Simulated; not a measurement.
# LiGa with a Ga vacancy: unfolded bands

Wanted: the spectral function A(k,E) of LiGa with a Ga vacancy along the parent's path.

Method: DFT, PBEsol, plane-wave PAW, default files, scalar-relativistic.

### 1. The host crystal

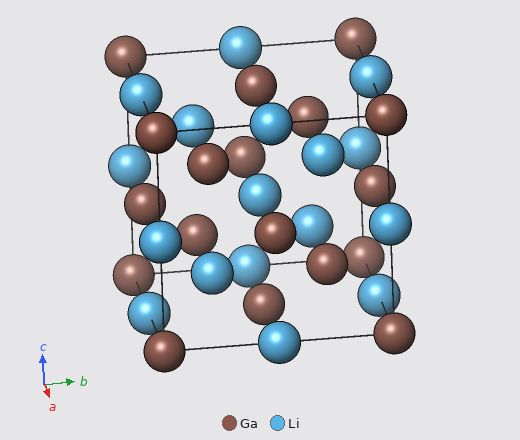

The starting structure, seen slightly off an axis (gallium brown, lithium blue). This picture shows the conventional cell, with its axes. Some periodic images of atoms are drawn too.

### 2. The host crystal

The perfect host is the reference for the supercell.

File input.yaml:

```yaml
crystal:
  lattice:
    - [0.0, 3.0845, 3.0845]
    - [3.0845, 0.0, 3.0845]
    - [3.0845, 3.0845, 0.0]
  atoms:
    - { symbol: Ga, position: [0.75, 0.75, 0.75] }
    - { symbol: Ga, position: [0.5, 0.5, 0.5] }
    - { symbol: Li, position: [0.25, 0.25, 0.25] }
    - { symbol: Li, position: [0.0, 0.0, 0.0] }
kpoints:
  mp_grid: { grid: [6, 6, 6] }
scf:
  occupations: { method: fermi_dirac, width: 0.05 }
  n_extra_bands: 4
hamiltonian:
  xc: pbesol
  pseudopotentials: { kind: paw }
output:
  forces: true
  stress: true
```

Started as:

```bash
$ dft run input.yaml --threads 2 --pin off --max-ram 6144MiB --backend cpu --events-out ev --progress --plain --runs-dir out
```

Numbers of over 12 decimals in the logs are rounded to 6 here.

The program printed:

```text
scf.n_extra_bands = 4 over 16 filled bands (N_el = 32.0): the run solves 20 bands
Engine: dft, aarch64-unknown-linux-gnu
Pseudopotentials: kind: paw
Pseudopotential: Ga, paw, valence charge 13, recommended cutoff 420 eV (normal), Ga.paw
Pseudopotential: Li, paw, valence charge 3, recommended cutoff 420 eV (normal), Li.paw
Functional definition: PBEsol
  exchange = pbesol_x
  correlation = pbesol_c
Crystal: 4 atoms, lattice volume = 58.693 Å³
Basis set: ecut = 420 eV, 1139 PW (Γ), exchange–correlation on 60×60×60 points (8 copies of the dense FFT grid, shifted against one another)
Bands: 20, of which v1, the nominal top of the filled ones, is band 16 counted from 1 (15 counted from 0)
Symmetry: 48 space group operations
Space group: Fd-3m (ITA 227), of the structure as read, at distance tolerance 3.9e-5 Å
k-points: 16 of 216
Non-local potential: Ga, projectors of the file, l = 0: 2, l = 1: 2, l = 2: 3, l = 3: 1
Non-local potential: Li, projectors of the file, l = 0: 3, l = 1: 2, l = 2: 1
PAW form: soft (Blöchl's): semilocal exchange-correlation on the pseudo side does not see the compensation charge
PAW frozen core: Ga, regenerated for the run's functional, and the local potential with it (the file was generated under x = pbe(κ = 0.804, μ = 0.219515), c = pbe(β = 0.066725))
PAW one-centre angular grid: Ga, 590 points (default); XC on 64 Gauss nodes
PAW one-centre angular grid: Li, 110 points (default); XC on 64 Gauss nodes
Initial density: superposition of atomic densities (neutral atoms: chi_scale 0, normalization atom), corrected by the library's trained network
Initial wavefunctions: pseudopotential atomic-orbital guess
Functional: x = pbesol(κ = 0.804, μ = 0.123457), c = pbesol(β = 0.046)
SCF iter   1: F=—  HF=-7893.710602 eV  |F-HF|=—  |Δ(HF+E_count)|=         —  Δρ=2.51e-3  dr2=1.06e-3  ethr=1.77e-3  ⟨swp⟩=5.4  Hψ=1358  notcnv=0
preconditioner: auto → none  [insulator: Δε(μ)=0.194 eV  Ē_g=15.021 eV  σ=0.050 eV  W_gap=0.60  n_scr=14 (ndim 8)  ℏωp=25.6 eV  f_vac=0.000  D(μ)=0.59/eV (n_scr^D=0)  ε∞_Penn≈3.9]
SCF iter   2: F=—  HF=-7893.708315 eV  |F-HF|=—  |Δ(HF+E_count)|=   2.29e-3  Δρ=1.17e-3  dr2=2.28e-4  ethr=3.31e-6  ⟨swp⟩=2.4  Hψ=689  notcnv=0
SCF iter   3: F=—  HF=-7893.708186 eV  |F-HF|=—  |Δ(HF+E_count)|=   1.30e-4  Δρ=1.08e-4  dr2=5.37e-6  ethr=7.14e-7  ⟨swp⟩=2.0  Hψ=558  notcnv=0
SCF iter   4: F=—  HF=-7893.708193 eV  |F-HF|=—  |Δ(HF+E_count)|=   6.88e-6  Δρ=2.03e-4  dr2=1.32e-5  ethr=1.68e-8  ⟨swp⟩=2.1  Hψ=566  notcnv=0
SCF iter   5: F=—  HF=-7893.708181 eV  |F-HF|=—  |Δ(HF+E_count)|=   1.12e-5  Δρ=3.62e-5  dr2=3.03e-7  ethr=1.68e-8  ⟨swp⟩=2.0  Hψ=544  notcnv=0
SCF iter   6: F=-7893.708181 eV  HF=-7893.708181 eV  |F-HF|=5.18e-8  |Δ(HF+E_count)|=   1.84e-7  Δρ=9.81e-6  dr2=3.34e-8  ethr=3.13e-10  ⟨swp⟩=4.0  Hψ=1094  notcnv=0
SCF 1 converged in 6 iterations: F = -7893.708181 eV  dr2 = 3.34e-8
  greatest PAW one-centre occupation: 1.000 electrons in one spin orbital (limit 2), on the Li atom at site 3 (counted from 0), in its partial waves of l = 0
SCF converged after 6 iterations
Free energy (F): -7893.708181 eV
Harris-Foulkes:  -7893.708181 eV  (|F-HF|=5.18e-8)
Internal energy: -7893.702501 eV  (E = F + TS)
E sigma→0 (E₀):  -7893.705341 eV
Entropy (-TS):   -0.005680 eV (-1.420 meV/atom)
Fermi energy:    8.312166 eV
--- Per-component energies (eV) ---
  E_band       = -265.391606
  E_kinetic    = 277.440309
  E_local      = -4216.273903  (includes V_loc(G=0)·N_el)
  E_nonlocal   = 781.732293
  E_hartree    = 1938.791439
  E_xc         = -159.933190
  E_vxc        = -145.910248  (∫ρ·V_xc dr)
  E_paw        = -3934.631924  (= ΣΔE_a)
  E_vpaw       = -839.978557  (= ΣTr[D̂ρ^β])
  E_aug_tail   = -0.000236  (compensation charges beyond the density's cutoff)
  E_ewald      = -2582.553244
  E_core_change = 1.725956  (= ΣΔE_core)
  E_smearing   = -0.005680  (= −TS)
  E_closure    = -0.000000  (closes the sum)
  Σ components = -7893.708181   (vs F -7893.708181, Δ=0.00e0)
--- Forces (eV/Å), atoms counted from 1 ---
  atom   1  Ga     0.00000000    -0.00000000    -0.00000000
  atom   2  Ga    -0.00000000     0.00000000    -0.00000000
  atom   3  Li     0.00000000    -0.00000000     0.00000000
  atom   4  Li    -0.00000000    -0.00000000     0.00000000
  max |Σ_I F_I| component: 3.35e-17 eV/Å
--- Stress (GPa, compression-positive) ---
       -0.780361      -0.000000      -0.000000
        0.000000      -0.780361      -0.000000
       -0.000000      -0.000000      -0.780361
  P = ⅓ Tr σ = -0.7804 GPa (-7.804 kbar)
```

It took 0.77 s on 2 threads of Arm Neoverse V1, shared host; peak memory 0.31 GiB.

The column dr2 measures how far the density is from self-consistency, as an energy; F and HF (Harris–Foulkes) agree once it is small.

This step gave:

| Quantity | Value |
| --- | --- |
| free energy | -7893.7082 eV |
| energy at zero smearing | -7893.7053 eV |
| smearing term TS | 0.005680 eV |
| Fermi energy | 8.312 eV |
| symmetry operations | 48 |
| pressure | -0.7804 GPa |

The run ends at a pressure of -0.78 GPa.

### 3. Relaxing the atoms

System of this step: Li8Ga7. The cell holds 15 atoms: 7 Ga and 8 Li. Its edges and angles: a = 6.169 Å, b = 6.169 Å, c = 6.169 Å, α = 90.0°, β = 90.0°, γ = 90.0°. It derives from LiGa. How the cell was made: vacancy; removed: Ga. Nearest the centre at fractional (0.750, 0.750, 0.750): Ga4 at 2.67 Å, Li13 at 2.67 Å, Li15 at 2.67 Å, Li14 at 2.67 Å, Ga6 at 2.67 Å, Ga7 at 2.67 Å, Ga5 at 2.67 Å, Li12 at 2.67 Å.

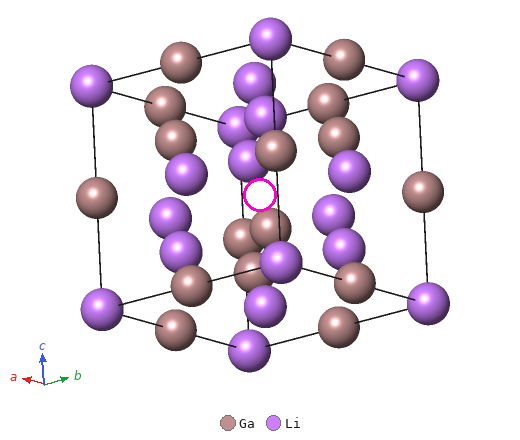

The cell of this step (gallium pink, lithium purple). A ring marks the centre wherever it is empty. Some periodic images of atoms are drawn too.

Atoms near a foreign or missing neighbour move off the ideal sites, so they are relaxed first.

File input.yaml:

```yaml
crystal:
  lattice:
    - [6.169, 0.0, 0.0]
    - [0.0, 6.169, 0.0]
    - [0.0, 0.0, 6.169]
  atoms:
    - { symbol: Ga, position: [0.25, 0.25, 0.75] }
    - { symbol: Ga, position: [0.25, 0.75, 0.25] }
    - { symbol: Ga, position: [0.75, 0.25, 0.25] }
    - { symbol: Ga, position: [0.5, 0.5, 0.5] }
    - { symbol: Ga, position: [0.0, 0.0, 0.5] }
    - { symbol: Ga, position: [0.0, 0.5, 0.0] }
    - { symbol: Ga, position: [0.5, 0.0, 0.0] }
    - { symbol: Li, position: [0.25, 0.25, 0.25] }
    - { symbol: Li, position: [0.75, 0.75, 0.25] }
    - { symbol: Li, position: [0.75, 0.25, 0.75] }
    - { symbol: Li, position: [0.25, 0.75, 0.75] }
    - { symbol: Li, position: [0.0, 0.0, 0.0] }
    - { symbol: Li, position: [0.5, 0.5, 0.0] }
    - { symbol: Li, position: [0.5, 0.0, 0.5] }
    - { symbol: Li, position: [0.0, 0.5, 0.5] }
kpoints:
  mp_grid: { grid: [6, 6, 6] }
scf:
  occupations: { method: fermi_dirac, width: 0.05 }
  n_extra_bands: 17
hamiltonian:
  xc: pbesol
  pseudopotentials: { kind: paw }
output:
  forces: true
relax:
  f_tol: 0.04
  max_steps: 40
```

The program printed:

```text
[...]
Crystal: 15 atoms, lattice volume = 234.771 Å³
Basis set: ecut = 420 eV, 4625 PW (Γ), exchange–correlation on 90×90×90 points (8 copies of the dense FFT grid, shifted against one another)
Bands: 75, of which v1, the nominal top of the filled ones, is band 58 counted from 1 (57 counted from 0)
Symmetry: 24 space group operations
[...]
k-points: 20 of 216 (time reversal used)
[...]
SCF iter   1: F=—  HF=-27830.661349 eV  |F-HF|=—  |Δ(HF+E_count)|=         —  Δρ=2.72e-3  dr2=1.04e-2  ethr=1.77e-3  ⟨swp⟩=6.4  Hψ=5898  notcnv=0  defer=26
[...]
SCF iter   6: F=-27830.649536 eV  HF=-27830.649537 eV  |F-HF|=5.40e-7  |Δ(HF+E_count)|=   2.48e-7  Δρ=1.50e-5  dr2=6.20e-7  ethr=6.50e-9  ⟨swp⟩=2.0  Hψ=4210  notcnv=0
SCF 1 converged in 6 iterations: F = -27830.649536 eV  dr2 = 6.20e-7
[...]
relax step   1: F+E_penalty+E_count = -27830.64953619 eV  Δ(F+E_penalty+E_count) = +0.000e0 eV  max|allowed force component| = 1.656e-1 eV/Å  Δτ_max = 0.0000 Å  (6 SCF iters, dr2 threshold 4.00e-5 eV, accepted)
[...]
iter 1 solved again at ethr=3.30e-4 eV; its pass at ethr=3.10e-3 eV (dr2=3.79e-1 eV) is discarded
[...]
SCF iter   9: F=-27830.783215 eV  HF=-27830.783215 eV  |F-HF|=3.31e-8  |Δ(HF+E_count)|=   1.55e-6  Δρ=5.82e-6  dr2=1.34e-7  ethr=1.29e-9  ⟨swp⟩=4.0  Hψ=4476  notcnv=0
SCF 2 converged in 9 iterations: F = -27830.783215 eV  dr2 = 1.34e-7
[...]
relax step   2: F+E_penalty+E_count = -27830.78321533 eV  Δ(F+E_penalty+E_count) = -1.337e-1 eV  max|allowed force component| = 8.225e-2 eV/Å  Δτ_max = 0.1950 Å  (9 SCF iters, dr2 threshold 1.71e-6 eV, accepted)
SCF iter   1: F=—  HF=-27830.794934 eV  |F-HF|=—  |Δ(HF+E_count)|=         —  Δρ=2.44e-3  dr2=3.47e-3  ethr=1.00e-4  ⟨swp⟩=4.0  Hψ=2750  notcnv=0  defer=149
[...]
SCF iter   6: F=-27830.794525 eV  HF=-27830.794525 eV  |F-HF|=2.53e-8  |Δ(HF+E_count)|=   7.09e-8  Δρ=3.09e-6  dr2=2.47e-8  ethr=8.70e-11  ⟨swp⟩=4.0  Hψ=4849  notcnv=0
SCF 3 converged in 6 iterations: F = -27830.794525 eV  dr2 = 2.47e-8
relax step   3: F+E_penalty+E_count = -27830.79452501 eV  Δ(F+E_penalty+E_count) = -1.131e-2 eV  max|allowed force component| = 1.040e-2 eV/Å  Δτ_max = 0.0332 Å  (6 SCF iters, accepted)
SCF converged after 6 iterations
Free energy (F): -27830.794525 eV
[...]
Internal energy: -27830.777756 eV  (E = F + TS)
E sigma→0 (E₀):  -27830.786141 eV
Entropy (-TS):   -0.016769 eV (-1.118 meV/atom)
Fermi energy:    6.660399 eV
[...]
--- Forces (eV/Å), atoms counted from 1 ---
  atom   1  Ga     0.00000000     0.00000000     0.00000000
  atom   2  Ga     0.00000000    -0.00000000    -0.00000000
  atom   3  Ga     0.00000000     0.00000000     0.00000000
  atom   4  Ga    -0.01040079    -0.01040079    -0.01040079
  atom   5  Ga     0.01040079     0.01040079    -0.01040079
  atom   6  Ga     0.01040079    -0.01040079     0.01040079
  atom   7  Ga    -0.01040079     0.01040079     0.01040079
  atom   8  Li    -0.00000000     0.00000000     0.00000000
  atom   9  Li    -0.00000000     0.00000000    -0.00000000
  atom  10  Li    -0.00000000    -0.00000000     0.00000000
  atom  11  Li    -0.00000000     0.00000000    -0.00000000
  atom  12  Li    -0.00596905    -0.00596905    -0.00596905
  atom  13  Li     0.00596905     0.00596905    -0.00596905
  atom  14  Li     0.00596905    -0.00596905     0.00596905
  atom  15  Li    -0.00596905     0.00596905     0.00596905
  max |Σ_I F_I| component: 2.63e-16 eV/Å
--- Relaxed structure (3 steps of the walk, 3 accepted, 0 SCFs on fresh bases) ---
  F+E_penalty+E_count = -27830.79452501 eV   max|allowed force component| = 1.040e-2 eV/Å
  atoms:
    - { symbol: Ga, position: [0.25, 0.25, 0.750000] }
    - { symbol: Ga, position: [0.25, 0.750000, 0.25] }
    - { symbol: Ga, position: [0.750000, 0.25, 0.25] }
    - { symbol: Ga, position: [0.504298, 0.504298, 0.504298] }
    - { symbol: Ga, position: [-0.00429775, -0.00429775, 0.504298] }
    - { symbol: Ga, position: [-0.00429775, 0.504298, -0.00429775] }
    - { symbol: Ga, position: [0.504298, -0.00429775, -0.00429775] }
    - { symbol: Li, position: [0.25, 0.25, 0.25] }
    - { symbol: Li, position: [0.750000, 0.750000, 0.25] }
    - { symbol: Li, position: [0.750000, 0.25, 0.750000] }
    - { symbol: Li, position: [0.25, 0.750000, 0.750000] }
    - { symbol: Li, position: [-0.019650, -0.019650, -0.019650] }
    - { symbol: Li, position: [0.519650, 0.519650, -0.019650] }
    - { symbol: Li, position: [0.519650, -0.019650, 0.519650] }
    - { symbol: Li, position: [-0.019650, 0.519650, 0.519650] }
```

The job ended after 44 s (2 threads; peak memory 0.64 GiB).

This run has no spin polarisation although its electron count is odd.

Step by step:

```csv
step,energy less that of the first step (eV),largest force component (eV/Å)
1,0.0000,0.1656
2,-0.1337,0.0822
3,-0.1450,0.0104
```

The run keeps the 24 symmetry operations that it works with, so distortions that break them were not tested.

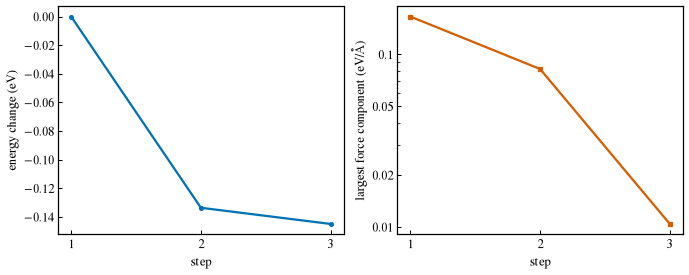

Energy and largest force along the relaxation.

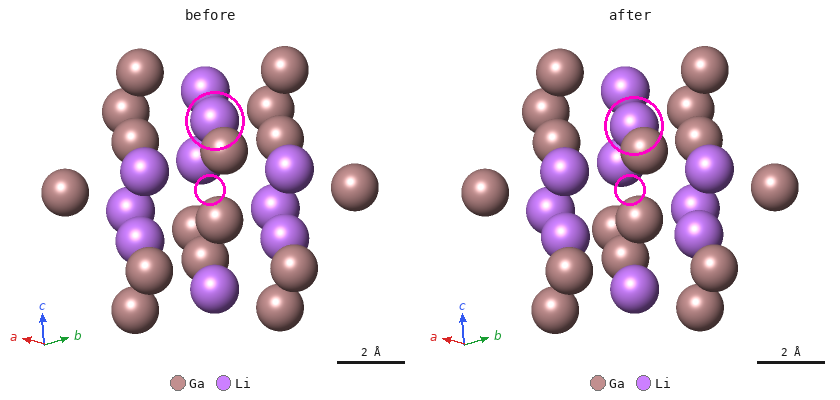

Before and after: the atoms that start within 5 Å of the centre. Li12, which moves most, is ringed if it is among them. A ring with no atom in it marks the empty centre.

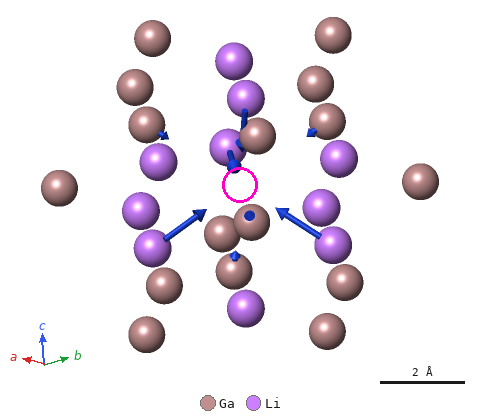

Displacements in the relaxation near the centre, exaggerated; the longest in the cell stands for 0.21 Å. A ring marks the centre wherever it is empty.

The atoms that moved most (Å):

```
atom      dx      dy      dz  length
Li12  -0.121  -0.121  -0.121   0.210
Li14   0.121  -0.121   0.121   0.210
Li15  -0.121   0.121   0.121   0.210
Li13   0.121   0.121  -0.121   0.210
 Ga6  -0.027   0.027  -0.027   0.046
 Ga5  -0.027  -0.027   0.027   0.046
 Ga7   0.027  -0.027  -0.027   0.046
 Ga4   0.027   0.027   0.027   0.046
```

The relaxed structure:

```cif
data_structure
_symmetry_space_group_name_H-M 'P 1'
_symmetry_Int_Tables_number 1
_cell_length_a 6.1690
_cell_length_b 6.1690
_cell_length_c 6.1690
_cell_angle_alpha 90.000
_cell_angle_beta 90.000
_cell_angle_gamma 90.000
_cell_volume 234.77
loop_
_atom_site_label
_atom_site_type_symbol
_atom_site_fract_x
_atom_site_fract_y
_atom_site_fract_z
_atom_site_occupancy
Ga1 Ga 0.25000 0.25000 0.75000 1
Ga2 Ga 0.25000 0.75000 0.25000 1
Ga3 Ga 0.75000 0.25000 0.25000 1
Ga4 Ga 0.50430 0.50430 0.50430 1
Ga5 Ga 0.99570 0.99570 0.50430 1
Ga6 Ga 0.99570 0.50430 0.99570 1
Ga7 Ga 0.50430 0.99570 0.99570 1
Li8 Li 0.25000 0.25000 0.25000 1
Li9 Li 0.75000 0.75000 0.25000 1
Li10 Li 0.75000 0.25000 0.75000 1
Li11 Li 0.25000 0.75000 0.75000 1
Li12 Li 0.98035 0.98035 0.98035 1
Li13 Li 0.51965 0.51965 0.98035 1
Li14 Li 0.51965 0.98035 0.51965 1
Li15 Li 0.98035 0.51965 0.51965 1
```

This step gave:

| Quantity | Value |
| --- | --- |
| free energy | -27830.7945 eV |
| energy at zero smearing | -27830.7861 eV |
| smearing term TS | 0.01677 eV |
| Fermi energy | 6.660 eV |
| symmetry operations | 24 |

The relaxation ends 9.7 meV an atom lower, with a largest force component of 0.010 eV/Å.

[end of part 1 of 2]

[Logs are printed without paths, hosts, clocks, repeated set-up lines and the standing remarks that a program may print on its own settings, such as how far it seeks lower states.]

[Hosts, paths, dates, database ids (printed as entryN), source tags and the programs' standing remarks are cut or masked in the printed files.]

[Maps of the electrostatic potential energy from the program leave out the sawtooth potential of an applied field or a dipole correction, so their vacuum need not be flat; work functions include it.]
